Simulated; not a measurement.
# CBrCl$_{2}$ (charge +1): single-point calculation

The run: single-point calculation of CBrCl$_{2}$, charge +1. Method and program: RKS PBE0-D4/def2-TZVPP.

The geometry comes from this level: PBE0-D4/def2-TZVP.

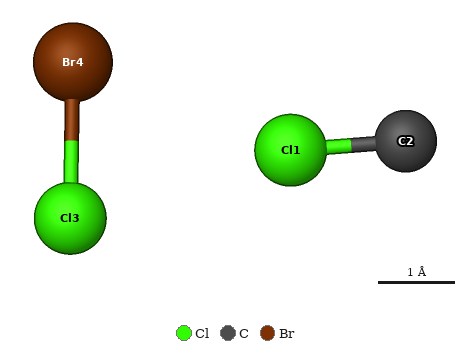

Fig. 1: The structure (ball-and-stick view, seen at an oblique angle; atoms are numbered from 1 in the order of the input). Bond lengths as drawn: Br–Cl 2.13 Å and C–Cl 1.53 Å.

## Key numbers

| quantity | value |
| --- | --- |
| outcome | converged |
| total energy | −96098.3619 eV |
| mean-field energy | −96098.2635 eV |
| dispersion energy | −0.0984 eV |
| SCF solution under orbital rotations | stable |
| HOMO | −13.03 eV |
| LUMO | −10.53 eV |
| hardware | 2 threads of Arm Neoverse V2, 23 GiB of memory available, shared host |
| wall time | 3.2 s (CPU time 6.2 s) |
| peak memory | 0.42 GiB |

## Input file
```yaml
crystal:
  periodic: [false, false, false]
  atoms:
    - {symbol: Cl, position_ang: [0.675627, -0.311561, 0.633731]}
    - {symbol: C, position_ang: [1.871349, -0.571491, 1.560498]}
    - {symbol: Cl, position_ang: [-1.956702, -0.391466, -0.970761]}
    - {symbol: Br, position_ang: [-0.889207, 1.375654, -1.479318]}
basis:
  gaussian: {orbitals: def2-TZVPP}
total_charge: 1
hamiltonian: {xc: pbe0, dispersion: d4}
output: {orbitals: {seedname: orbitals}}
```

Launch command:
```bash
dft run in.yaml --threads 2 --pin off --events-out ev --progress --plain --max-ram 4352MiB
```

## Log
```
Functional definition: PBE0
  name "PBE0"
  cite "Adamo & Barone, J. Chem. Phys. 110, 6158 (1999) doi:10.1063/1.478522"
  cite "Perdew, Burke & Ernzerhof, Phys. Rev. Lett. 77, 3865 (1996) doi:10.1103/PhysRevLett.77.3865"
  parent pbe
  parameter a = 0.25
  parameter kappa = 0.804
  parameter beta = 0.06672455060314922
  exchange = (1 - a)*pbe_x(kappa = kappa, mu = beta*pi^2/3) + a*exact_x
  correlation = pbe_c(beta = beta)
1243 factors; their error is unknown
mean field evaluation 1: about -96096.7208 eV, gradient 2.0e1 eV
mean field evaluation 2: about -96095.7682 eV, gradient 2.6e1 eV
mean field evaluation 4: about -96097.7064 eV, gradient 4.7e0 eV
mean field evaluation 8: about -96097.7612 eV, gradient 1.2e-1 eV
mean field evaluation 16: about -96098.2635 eV, gradient 2.2e-4 eV
mean field -96098.26345067 eV, -3531.5460440698 hartree, gradient 2.6e-5 eV, S^2 0.000000; 0 other end points of the search recorded, 0 dependent functions left out
reference -96098.26347926 eV, -3531.5460451203 hartree; 37, 37 occupied and 126, 126 virtual orbitals, 1243 factors
Total energy: -96098.36186594 eV, -3531.5496607640 hartree
```

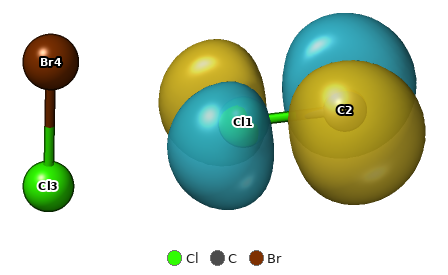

Fig. 2: The LUMO at ±0.1 Å⁻³ᐟ² (yellow and cyan are the two phases), seen at a tilt. Its weight (Hirshfeld) is mainly on C2 (65 %) and Cl1 (30 %); it changes sign across the molecular plane (π type); π-antibonding (a node) across Cl1–C2. Its energy is −10.53 eV.

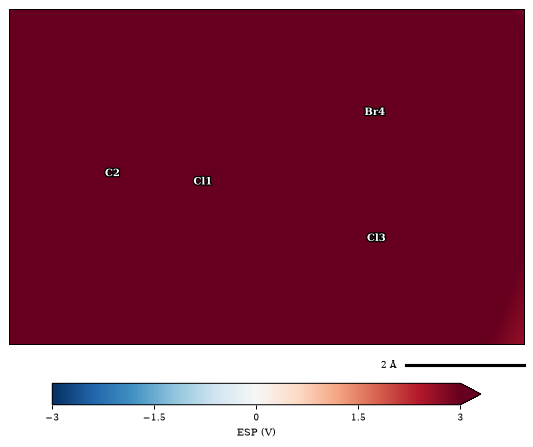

Fig. 3: Electrostatic potential on the molecular plane. The potential has no marked negative region in this plane.

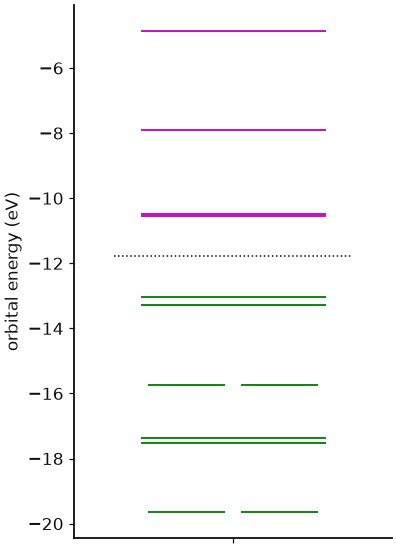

Fig. 4: Orbital energies near the frontier; the dotted line parts filled from empty levels, and levels within 0.02 eV of each other stand side by side. Highest filled −13.03 eV, lowest empty −10.53 eV, 2.50 eV apart.
